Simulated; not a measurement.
# Meshes and cutoff for the phonons of RbCl (Fm-3m)

How do the frequencies of RbCl (Fm-3m) move with q mesh, k mesh and cutoff?

Calculated with an electronic-structure code; DFT PBE, scalar-relativistic, plane waves, PAW.

The database entry behind the starting cell differs from later determinations by our own check (about 0.5 % short), so it need not match the best structure at ambient conditions.

## Step 1: Starting point

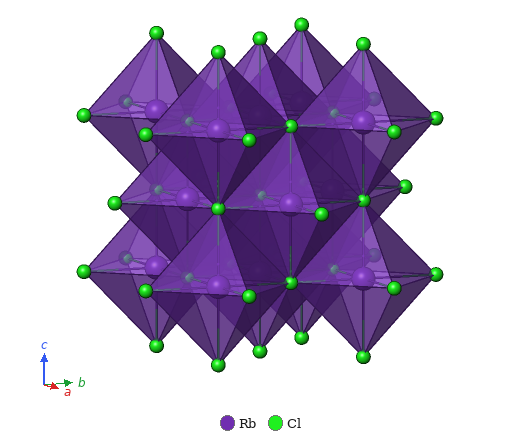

The starting structure, seen slightly off an axis (rubidium purple, chlorine green). This picture shows the conventional cell, with its axes. Some periodic images of atoms are drawn too.

Coordinates:

```cif
data_structure
_symmetry_space_group_name_H-M 'P 1'
_symmetry_Int_Tables_number 1
_cell_length_a 4.7364
_cell_length_b 4.7364
_cell_length_c 4.7364
_cell_angle_alpha 60.000
_cell_angle_beta 60.000
_cell_angle_gamma 60.000
_cell_volume 75.13
loop_
_atom_site_label
_atom_site_type_symbol
_atom_site_fract_x
_atom_site_fract_y
_atom_site_fract_z
_atom_site_occupancy
Rb1 Rb 0.00000 0.00000 0.00000 1
Cl2 Cl 0.50000 0.50000 0.50000 1
```

## Step 2: Relaxing to small forces for the phonons

Phonons need a cell at rest on their own settings, so the relaxation is repeated with tight tolerances on forces and stress, using the mesh and the filling of the phonon run that follows.

input.yaml reads:

```yaml
crystal:
  lattice:
    - [0.0, 3.349126005, 3.349126005]
    - [3.349126005, 0.0, 3.349126005]
    - [3.349126005, 3.349126005, 0.0]
  atoms:
    - { symbol: Rb, position: [0.0, 0.0, 0.0] }
    - { symbol: Cl, position: [0.5, 0.5, 0.5] }
kpoints:
  mp_grid: { grid: [8, 8, 8] }
hamiltonian:
  xc: pbe
scf:
  occupations: { method: fixed }
output:
  forces: true
  stress: true
  eigenvalues: true
relax:
  adjacent_minimum: "off"
  f_tol: 0.001
  max_steps: 60
  cell: { stress_tol: 0.01 }
```

Launch:

```sh
$ dft run input.yaml --threads 4 --pin off --max-ram 7168MiB --backend cpu --events-out ev --progress --plain --runs-dir out
```

Numbers of over 12 decimals in the logs are rounded to 6 here.

The log of the run:

```text
Engine: dft, aarch64-unknown-linux-gnu
Pseudopotentials: kind: paw
Pseudopotential: Rb, paw, valence charge 9, recommended cutoff 420 eV (normal), Rb.paw
Pseudopotential: Cl, paw, valence charge 7, recommended cutoff 420 eV (normal), Cl.paw
Functional definition: PBE
  parameter kappa = 0.804
  parameter beta = 0.066725
  exchange = pbe_x(kappa = kappa, mu = beta*pi^2/3)
[...]
--- Relaxed structure (1 steps of the walk, 1 accepted, 1 SCFs on fresh bases) ---
  F+E_penalty+E_count = -4350.76509983 eV   max|allowed force component| = 6.574e-30 eV/Å   (the final SCF, on the basis selected at the relaxed cell)
  cell:  # Å, volume = 75.1319 Å³
    - [0.0, 3.349126005, 3.349126005]
    - [3.349126005, 0.0, 3.349126005]
    - [3.349126005, 3.349126005, 0.0]
  atoms:
    - { symbol: Rb, position: [0.0, 0.0, 0.0] }
    - { symbol: Cl, position: [0.5, 0.5, 0.5] }
[key lines of the parts left out:]
SCF converged after 7 iterations
Free energy (F): -4350.765100 eV
Fermi energy:    0.664043 eV
P = ⅓ Tr σ = 0.0052 GPa (0.052 kbar)
```

Run time: 1.1 s. Hardware: 4 threads of Arm Neoverse V2, shared host; peak memory 0.33 GiB.

Little changed from the start: no atom moved by 0.005 Å and no cell edge by 0.1 %.

Numbers from this step:

```
pressure           : 0.005207 GPa
gap on the k-mesh  : 4.835 eV
volume per atom    : 37.57 Å³
direct gap on mesh : 4.835 eV
```

The forces vanish by symmetry and the pressure is 0.005 GPa, within the tolerances set. The cell now holds 37.57 Å³/atom.

## Step 3: Phonons on a q mesh

Stability and thermal properties need the whole zone. Linear response on a 4×4×4 q mesh gives force constants as far as a supercell of that size would, and the tensors from the zone-centre run are typed in so that the long-range dipole term is interpolated apart.

input.yaml, the sections that differ from step 2:

```yaml
output:
  eigenvalues: true
phonons:
  method: dfpt
  qmesh: [4, 4, 4]
  temperatures: { t_max: 1000, t_step: 50 }
  qpath:
    path:
      - [[0.0, 0.0, 0.0], [0.5, 0.0, 0.5], [0.625, 0.25, 0.625]]
      - [[0.375, 0.375, 0.75], [0.0, 0.0, 0.0], [0.5, 0.5, 0.5], [0.5, 0.25, 0.75], [0.5, 0.0, 0.5]]
    npoints: 10
  non_analytic_term:
    high_frequency_dielectric_tensor: [[2.28, 0.0, 0.0], [0.0, 2.28, 0.0], [0.0, 0.0, 2.28]]
    born_effective_charges:
      - { species: Rb, tensor: [[1.1661, 0.0, 0.0], [0.0, 1.1661, 0.0], [0.0, 0.0, 1.1661]] }
      - { species: Cl, tensor: [[-1.1661, 0.0, 0.0], [0.0, -1.1661, 0.0], [0.0, 0.0, -1.1661]] }
    source: "zone-centre run at this cell"
# crystal, kpoints, hamiltonian, scf: as in step 2
# relax: removed
```

The log of the run:

```text
[...]
Crystal: 2 atoms, lattice volume = 75.132 Å³
Basis set: ecut = 420 eV, 1459 PW (Γ), exchange–correlation on 64×64×64 points (8 copies of the dense FFT grid, shifted against one another)
Bands: 12, of which v1, the nominal top of the filled ones, is band 8 counted from 1 (7 counted from 0)
Symmetry: 48 space group operations
k-points: 29 of 512
[...]
SCF iter   1: F=—  HF=-4350.764853 eV  |F-HF|=—  |Δ(HF+E_count)|=         —  Δρ=1.51e-4  dr2=2.41e-5  ethr=1.77e-3  ⟨swp⟩=6.0  Hψ=1986  notcnv=0  defer=54
[...]
SCF iter   8: F=-4350.765100 eV  HF=-4350.765100 eV  |F-HF|=9.09e-13  |Δ(HF+E_count)|=  1.52e-10  Δρ=9.42e-8  dr2=4.73e-12  ethr=1.00e-12  ⟨swp⟩=9.8  Hψ=2276  notcnv=0
SCF 1 converged in 8 iterations: F = -4350.765100 eV  dr2 = 4.73e-12
[...]
NSCF: frozen V_eff on 29 k-points
[...]
DFPT response loops at q = (0, 0, 0) (fractional): preconditioner auto → none (the input reference at scf.mixing.eps_inf says where Resta's filter doesn't serve); β = 0.50; Broyden in place of MSR1
[...]
SCF converged after 8 iterations
Free energy (F): -4350.765100 eV
[...]
Internal energy: -4350.765100 eV  (E = F + TS)
E sigma→0 (E₀):  -4350.765100 eV
Fermi energy:    0.664041 eV
[...]
--- Band table (eV; the first three rows and the last of 29) ---
  k-point 0: bands = [... 4 lower, -7.4343, 0.6640, 0.6640, 0.6640, 5.4995, 8.6089, 8.6089, 8.6089]
  k-point 1: bands = [... 4 lower, -7.4320, 0.5239, 0.6185, 0.6185, 5.8422, 8.4891, 8.7930, 8.7930]
  k-point 2: bands = [... 4 lower, -7.4266, 0.2288, 0.5124, 0.5124, 6.7023, 8.3629, 9.3233, 9.3233]
  k-point 28: bands = [... 4 lower, -7.4277, 0.2702, 0.4280, 0.4280, 8.2500, 8.2500, 9.7326, 9.7864]
--- Phonons (Γ-DFPT): 2 representative perturbations + reference (Σ response iterations 6) ---
  ASR residual: 2.063e-4 → 0.000e0 eV/Å²; symmetrization residual: 2.409e-6 eV/Å²
  ASR residual per site (eV/Å²): 2.06e-4 3.41e-5
  Γ frequencies (cm⁻¹): 0.00 0.00 0.00 101.68 101.68 101.68
--- Phonons (arbitrary-q DFPT): 8 irreducible q on the 4×4×4 mesh ---
  q = [0.0000, 0.0000, 0.0000] (star 1, of the zone-centre solve; hermiticity 5.06e-6, symmetrization 2.52e-13): -0.00 -0.00 0.00 101.68 101.68 101.68
  q = [0.0000, 0.0000, 0.2500] (star 8, 2 solved perturbations on 288 of 512 k-point pairs; hermiticity 2.85e-6, symmetrization 1.51e-8): 39.56 39.56 58.55 99.26 99.26 151.89
[...]
q = [0.0000, 0.2500, 0.2500] (star 6, 4 solved perturbations in 528 linear systems a pass and spin channel, the states on 164 of 512 k-point pairs; hermiticity 2.56e-6, symmetrization 9.04e-8): 30.57 30.57 71.16 103.97 103.97 135.15
[...]
sum rule: each row above includes the acoustic sum rule's correction from the zone centre's row sums; it moved no ω² by more than (0.81 cm⁻¹)²
  mesh force constants: q→R imaginary residual 4.04e-18; ASR residual 2.063e-4 → 0.000e0 eV/Å²; symmetrization residual 1.554e-15 eV/Å²
  interpolated dispersion: 63 rows × 6 modes
  density of states and harmonic sums: on the 16×16×16 q-mesh, interpolated from the force constants of a 4×4×4 supercell (with the dipole–dipole term of supplied tensors)
  largest difference from the sums on the solved wave vectors: F 1.46e-2 eV, S 1.86e-5 and C_V 3.97e-6 eV/K
  zero-point energy: 0.031556 eV/cell   skipped modes (ω ≤ 0): 3   left out of the sums: 1.22e-4 of the cell's modes: C_V's classical limit lies that fraction below 3 k_B per atom; for a crystal, a wire or a layer, F and S can be off by more, and a phonons.interpolated_qmesh denser along its periods is the remedy for the sampling
```

Elapsed: 72 s, on 4 threads; peak memory 1.1 GiB; 4.6 min of CPU time.

This step gave:

```
sum-rule residual before enforcement                    : 2.06e-4 eV/Å²
lowest frequency on the path                            : 0 cm⁻¹
point group                                             : m-3m
highest frequency on the path or at a solved wavevector : 161 cm⁻¹
mean frequency                                          : 84.9 cm⁻¹
Debye temperature (second moment)                       : 168 K
logarithmic mean frequency                              : 78.6 cm⁻¹
highest optical mode at the zone centre (no LO-TO term) : 101.7 cm⁻¹
lowest optical zone-centre mode                         : 101.7 cm⁻¹
lowest mode on the q mesh (acoustic modes at Γ apart)   : 30.57 cm⁻¹
zero-point energy per atom                              : 15.78 meV
heat capacity at 300 K                                  : 24.56 J/(mol atoms K)
vibrational entropy at 300 K                            : 49.48 J/(mol atoms K)
```

Frequencies (cm⁻¹) solved at each irreducible wavevector; negative means imaginary. Frequencies by wavevector, by row:

```csv
q in reciprocal lattice units,star,mode 1,mode 2,mode 3,mode 4,mode 5,mode 6
0 0 0,1,0,0,0,101.7,101.7,101.7
0 0 0.25,8,39.6,39.6,58.5,99.3,99.3,151.9
0 0 -0.5,4,58.5,58.5,93.9,95.1,95.1,135.3
0 0.25 0.25,6,30.6,30.6,71.2,104,104,135.2
0 0.25 -0.5,24,49.9,61.3,76.7,101.3,104.9,124.2
0 0.25 -0.25,12,49.4,58.3,80.2,95,107.5,131.1
0 -0.5 -0.5,3,42.1,42.1,73.6,106,106,116.1
0.25 -0.5 -0.25,6,61.4,61.4,68.1,106.6,110.9,110.9
```

Interpolated from a 4×4×4 q mesh, with the LO-TO term (at Γ the limit along the path; where Γ stands inside the path, tables give the limit on arrival). Phonon branches along the path, in cm⁻¹:

```csv
point,branch 1,branch 2,branch 3,branch 4,branch 5,branch 6
Γ,0,0,0,102,102,161
X,42,42,74,106,106,116
U,52,68,68,102,113,114
jump to K,52,68,68,102,113,114
Γ,0,0,0,102,102,161
L,58,58,94,95,95,135
W,61,61,68,107,111,111
X,42,42,74,106,106,116
```

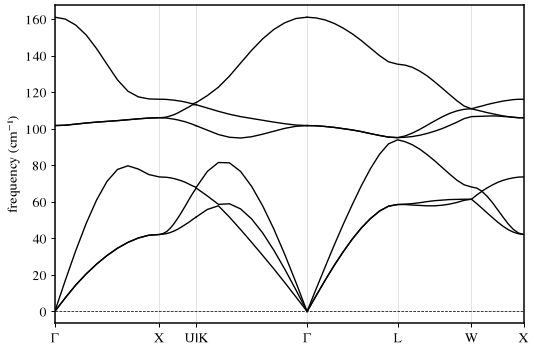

Phonon branches along the path.

Symmetry leaves 8 wavevectors to solve. The lowest mode among them, the acoustic zeros apart, lies at q = (0, 0.25, 0.25) and is real, 30.6 cm⁻¹.

## Step 4: Another q mesh, q mesh 2×2×2

The q mesh is changed to 2×2×2, to see how far the force constants must reach.

Changes to input.yaml since step 3:

```diff
@@ -18,3 +18,3 @@
   method: dfpt
-  qmesh: [4, 4, 4]
+  qmesh: [2, 2, 2]
   temperatures: { t_max: 1000, t_step: 50 }
```

The log of the run:

```text
[...]
Crystal: 2 atoms, lattice volume = 75.132 Å³
Basis set: ecut = 420 eV, 1459 PW (Γ), exchange–correlation on 64×64×64 points (8 copies of the dense FFT grid, shifted against one another)
Bands: 12, of which v1, the nominal top of the filled ones, is band 8 counted from 1 (7 counted from 0)
Symmetry: 48 space group operations
k-points: 29 of 512
[...]
SCF iter   1: F=—  HF=-4350.764853 eV  |F-HF|=—  |Δ(HF+E_count)|=         —  Δρ=1.51e-4  dr2=2.41e-5  ethr=1.77e-3  ⟨swp⟩=6.0  Hψ=1986  notcnv=0  defer=54
[...]
SCF iter   8: F=-4350.765100 eV  HF=-4350.765100 eV  |F-HF|=9.09e-13  |Δ(HF+E_count)|=  1.52e-10  Δρ=9.42e-8  dr2=4.73e-12  ethr=1.00e-12  ⟨swp⟩=9.8  Hψ=2276  notcnv=0
SCF 1 converged in 8 iterations: F = -4350.765100 eV  dr2 = 4.73e-12
[...]
SCF converged after 8 iterations
Free energy (F): -4350.765100 eV
[...]
Internal energy: -4350.765100 eV  (E = F + TS)
E sigma→0 (E₀):  -4350.765100 eV
Fermi energy:    0.664041 eV
[...]
--- Band table (eV; the first three rows and the last of 29) ---
  k-point 0: bands = [... 4 lower, -7.4343, 0.6640, 0.6640, 0.6640, 5.4995, 8.6089, 8.6089, 8.6089]
  k-point 1: bands = [... 4 lower, -7.4320, 0.5239, 0.6185, 0.6185, 5.8422, 8.4891, 8.7930, 8.7930]
  k-point 2: bands = [... 4 lower, -7.4266, 0.2288, 0.5124, 0.5124, 6.7023, 8.3629, 9.3233, 9.3233]
  k-point 28: bands = [... 4 lower, -7.4277, 0.2702, 0.4280, 0.4280, 8.2500, 8.2500, 9.7326, 9.7864]
[...]
ASR residual: 2.063e-4 → 0.000e0 eV/Å²; symmetrization residual: 2.409e-6 eV/Å²
  ASR residual per site (eV/Å²): 2.06e-4 3.41e-5
  Γ frequencies (cm⁻¹): 0.00 0.00 0.00 101.68 101.68 101.68
--- Phonons (arbitrary-q DFPT): 3 irreducible q on the 2×2×2 mesh ---
[...]
interpolated dispersion: 63 rows × 6 modes
[...]
```

It took 13 s on 4 threads; peak memory 0.59 GiB; 49 s of CPU time.

Numbers from this step:

- mean frequency: 84.8 cm⁻¹
- Debye temperature (second moment): 167 K
- logarithmic mean frequency: 78.7 cm⁻¹
- lowest mode on the q mesh (acoustic modes at Γ apart): 42.15 cm⁻¹
- zero-point energy per atom: 15.77 meV
- vibrational entropy at 300 K: 49.42 J/(mol atoms K)

Frequencies (cm⁻¹) solved at each irreducible wavevector; negative means imaginary. Frequencies by wavevector, by row:

```csv
q in reciprocal lattice units,star,mode 1,mode 2,mode 3,mode 4,mode 5,mode 6
0 0 0,1,0,0,0,101.7,101.7,101.7
0 0 -0.5,4,58.5,58.5,93.9,95.1,95.1,135.3
0 -0.5 -0.5,3,42.1,42.1,73.6,106,106,116.1
```

Interpolated from a 2×2×2 q mesh, with the LO-TO term (at Γ the limit along the path; where Γ stands inside the path, tables give the limit on arrival). Phonon branches along the path, in cm⁻¹:

```csv
point,branch 1,branch 2,branch 3,branch 4,branch 5,branch 6
Γ,0,0,0,102,102,161
X,42,42,74,106,106,116
U,49,67,68,101,111,115
jump to K,49,67,68,101,111,115
Γ,0,0,0,102,102,161
L,58,58,94,95,95,135
W,61,61,66,100,112,112
X,42,42,74,106,106,116
```

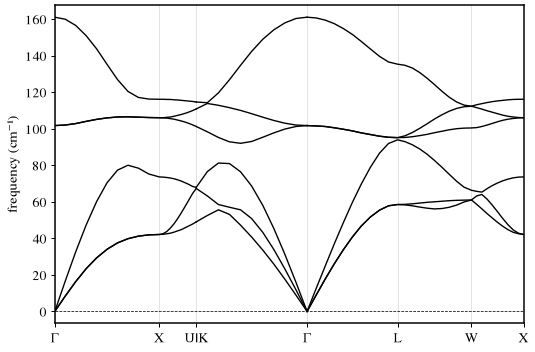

Phonon branches along the path.

The mean frequency is 84.8 cm⁻¹, -0.1 cm⁻¹ against the base run.

The highest branch reaches 161 cm⁻¹ on this path, at Γ. No branch goes imaginary on this path.

## Step 5: Another q mesh, k-mesh 9×9×9, q mesh 3×3×3

The q mesh is changed to 3×3×3, to see how far the force constants must reach; the k mesh is 9×9×9, against 8×8×8 in the base run, so that the q mesh divides it.

Changes to input.yaml since step 4:

```diff
@@ -9,3 +9,3 @@
 kpoints:
-  mp_grid: { grid: [8, 8, 8] }
+  mp_grid: { grid: [9, 9, 9] }
 hamiltonian:
@@ -18,3 +18,3 @@
   method: dfpt
-  qmesh: [2, 2, 2]
+  qmesh: [3, 3, 3]
   temperatures: { t_max: 1000, t_step: 50 }
```

The log of the run:

```text
[...]
Crystal: 2 atoms, lattice volume = 75.132 Å³
Basis set: ecut = 420 eV, 1459 PW (Γ), exchange–correlation on 64×64×64 points (8 copies of the dense FFT grid, shifted against one another)
Bands: 12, of which v1, the nominal top of the filled ones, is band 8 counted from 1 (7 counted from 0)
Symmetry: 48 space group operations
k-points: 35 of 729
[...]
k-point 34: bands = [... 4 lower, -7.4303, 0.2517, 0.4060, 0.4499, 8.0178, 8.4716, 9.6135, 10.0516]
[...]
ASR residual: 8.821e-5 → 0.000e0 eV/Å²; symmetrization residual: 1.019e-6 eV/Å²
  ASR residual per site (eV/Å²): 2.44e-5 8.82e-5
  Γ frequencies (cm⁻¹): 0.00 0.00 0.00 101.68 101.68 101.68
--- Phonons (arbitrary-q DFPT): 4 irreducible q on the 3×3×3 mesh ---
[...]
interpolated dispersion: 63 rows × 6 modes
[...]
[key lines of the parts left out:]
SCF converged after 7 iterations
Free energy (F): -4350.765100 eV
Fermi energy:    0.664044 eV
```

Wall time 44 s (4 threads); peak memory 0.97 GiB.

The mean frequency is 84.8 cm⁻¹, -0.1 cm⁻¹ against the base run, whose k mesh differs too.

## Step 6: Another q mesh, k-mesh 12×12×12, q mesh 6×6×6

The q mesh is changed to 6×6×6, to see how far the force constants must reach; the k mesh is 12×12×12, against 8×8×8 in the base run, so that the q mesh divides it.

Changes to input.yaml since step 5:

```diff
@@ -9,3 +9,3 @@
 kpoints:
-  mp_grid: { grid: [9, 9, 9] }
+  mp_grid: { grid: [12, 12, 12] }
 hamiltonian:
@@ -18,3 +18,3 @@
   method: dfpt
-  qmesh: [3, 3, 3]
+  qmesh: [6, 6, 6]
   temperatures: { t_max: 1000, t_step: 50 }
```

The log of the run:

```text
[...]
Crystal: 2 atoms, lattice volume = 75.132 Å³
Basis set: ecut = 420 eV, 1459 PW (Γ), exchange–correlation on 64×64×64 points (8 copies of the dense FFT grid, shifted against one another)
Bands: 12, of which v1, the nominal top of the filled ones, is band 8 counted from 1 (7 counted from 0)
Symmetry: 48 space group operations
k-points: 72 of 1728
[...]
k-point 71: bands = [... 4 lower, -7.4277, 0.2702, 0.4280, 0.4280, 8.2501, 8.2501, 9.7326, 9.7864]
[...]
ASR residual: 2.993e-4 → 0.000e0 eV/Å²; symmetrization residual: 2.184e-6 eV/Å²
  ASR residual per site (eV/Å²): 2.99e-4 9.20e-5
  Γ frequencies (cm⁻¹): 0.00 0.00 0.00 101.68 101.68 101.68
--- Phonons (arbitrary-q DFPT): 16 irreducible q on the 6×6×6 mesh ---
[...]
interpolated dispersion: 63 rows × 6 modes
[...]
[key lines of the parts left out:]
SCF converged after 7 iterations
Free energy (F): -4350.765100 eV
Fermi energy:    0.664043 eV
```

Elapsed: 12 min, on 4 threads; peak memory 2.9 GiB.

The mean frequency is 84.8 cm⁻¹, -0.1 cm⁻¹ against the base run, whose k mesh differs too.

## Step 7: The series together

Times are for 4 threads of Arm Neoverse V2, shared host. Results by setting:

```csv
no.,q mesh,k-mesh,mean frequency (cm⁻¹),zero-point energy per atom (meV),lowest frequency on the path (cm⁻¹),time,memory (GiB)
1,2×2×2,8×8×8,84.8,15.77,0,13 s,0.59
2,3×3×3,9×9×9,84.8,15.77,0,44 s,0.97
3,6×6×6,12×12×12,84.8,15.78,0,12 min,2.9
```

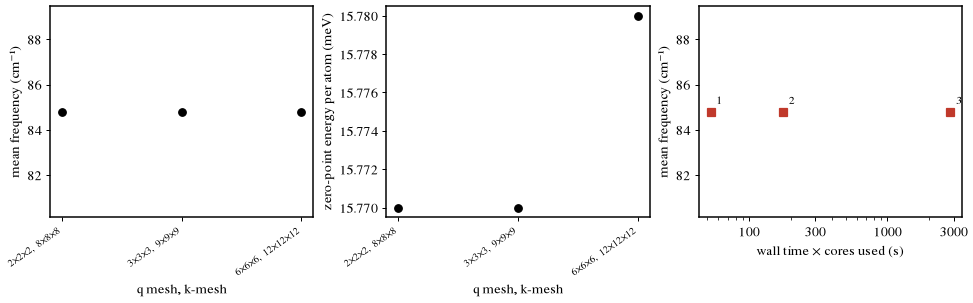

The series as plots; the last panel sets the first result against cost, with the runs numbered as in the table.

The phonon density of states has structure finer than the step of the table below, so its rows give means over 10 cm⁻¹, whole bins alone (the curve runs from 1 to 161 cm⁻¹). Peaks (cm⁻¹: height): 2×2×2, 8×8×8 55.0: 0.121, 77.0: 0.0859, 107.0: 0.129, 115.0: 0.0523; 3×3×3, 9×9×9 57.0: 0.128, 77.0: 0.0813, 105.0: 0.170, 115.0: 0.0462; 6×6×6, 12×12×12 57.0: 0.124, 77.0: 0.0851, 103.0: 0.180, 117.0: 0.0406.

The runs together. The phonon density of states by wavenumber; means over each step; values in 1/cm⁻¹/cell:

```csv
wavenumber (cm⁻¹),"2×2×2, 8×8×8","3×3×3, 9×9×9","6×6×6, 12×12×12"
10,8.2e-4,0.00166,0.00120
20,0.00396,0.00626,0.00539
30,0.0113,0.0143,0.0141
40,0.0359,0.0339,0.0360
50,0.0782,0.0656,0.0668
60,0.0798,0.0881,0.0862
70,0.0336,0.0335,0.0328
80,0.0486,0.0488,0.0497
90,0.0215,0.0133,0.0122
100,0.116,0.134,0.138
110,0.0769,0.0680,0.0628
120,0.0381,0.0334,0.0349
130,0.0269,0.0282,0.0294
140,0.0169,0.0185,0.0180
150,0.00924,0.00972,0.00951
```

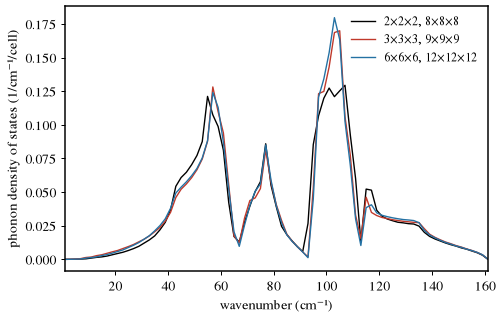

Phonon density of states against wavenumber.

The runs together, line C_V. The C_V by temperature; values in J/mol-atom/K:

```csv
temperature (K),"2×2×2, 8×8×8","3×3×3, 9×9×9","6×6×6, 12×12×12"
0,0,0,0
50,15.6,15.5,15.5
100,21.8,21.8,21.8
150,23.5,23.5,23.5
200,24.1,24.1,24.1
250,24.4,24.4,24.4
300,24.6,24.6,24.6
350,24.7,24.7,24.7
400,24.7,24.7,24.7
450,24.8,24.8,24.8
500,24.8,24.8,24.8
550,24.8,24.8,24.8
600,24.8,24.8,24.8
650,24.9,24.9,24.9
700,24.9,24.9,24.9
750,24.9,24.9,24.9
800,24.9,24.9,24.9
850,24.9,24.9,24.9
900,24.9,24.9,24.9
950,24.9,24.9,24.9
1000,24.9,24.9,24.9
```

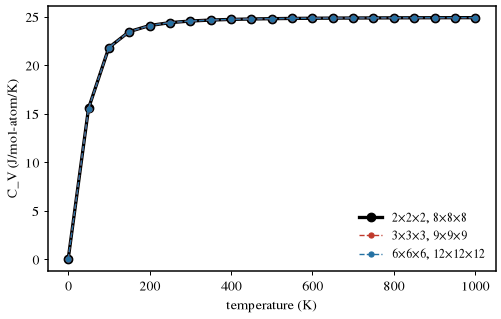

C_V against temperature.

(Continued in part 2 of 3.)

[Logs are printed without paths, hosts, clocks, repeated set-up lines and the standing remarks that a program may print on its own settings, such as how far it seeks lower states.]

[Hosts, paths, dates, database ids (printed as entryN), source tags and the programs' standing remarks are cut or masked in the printed files.]
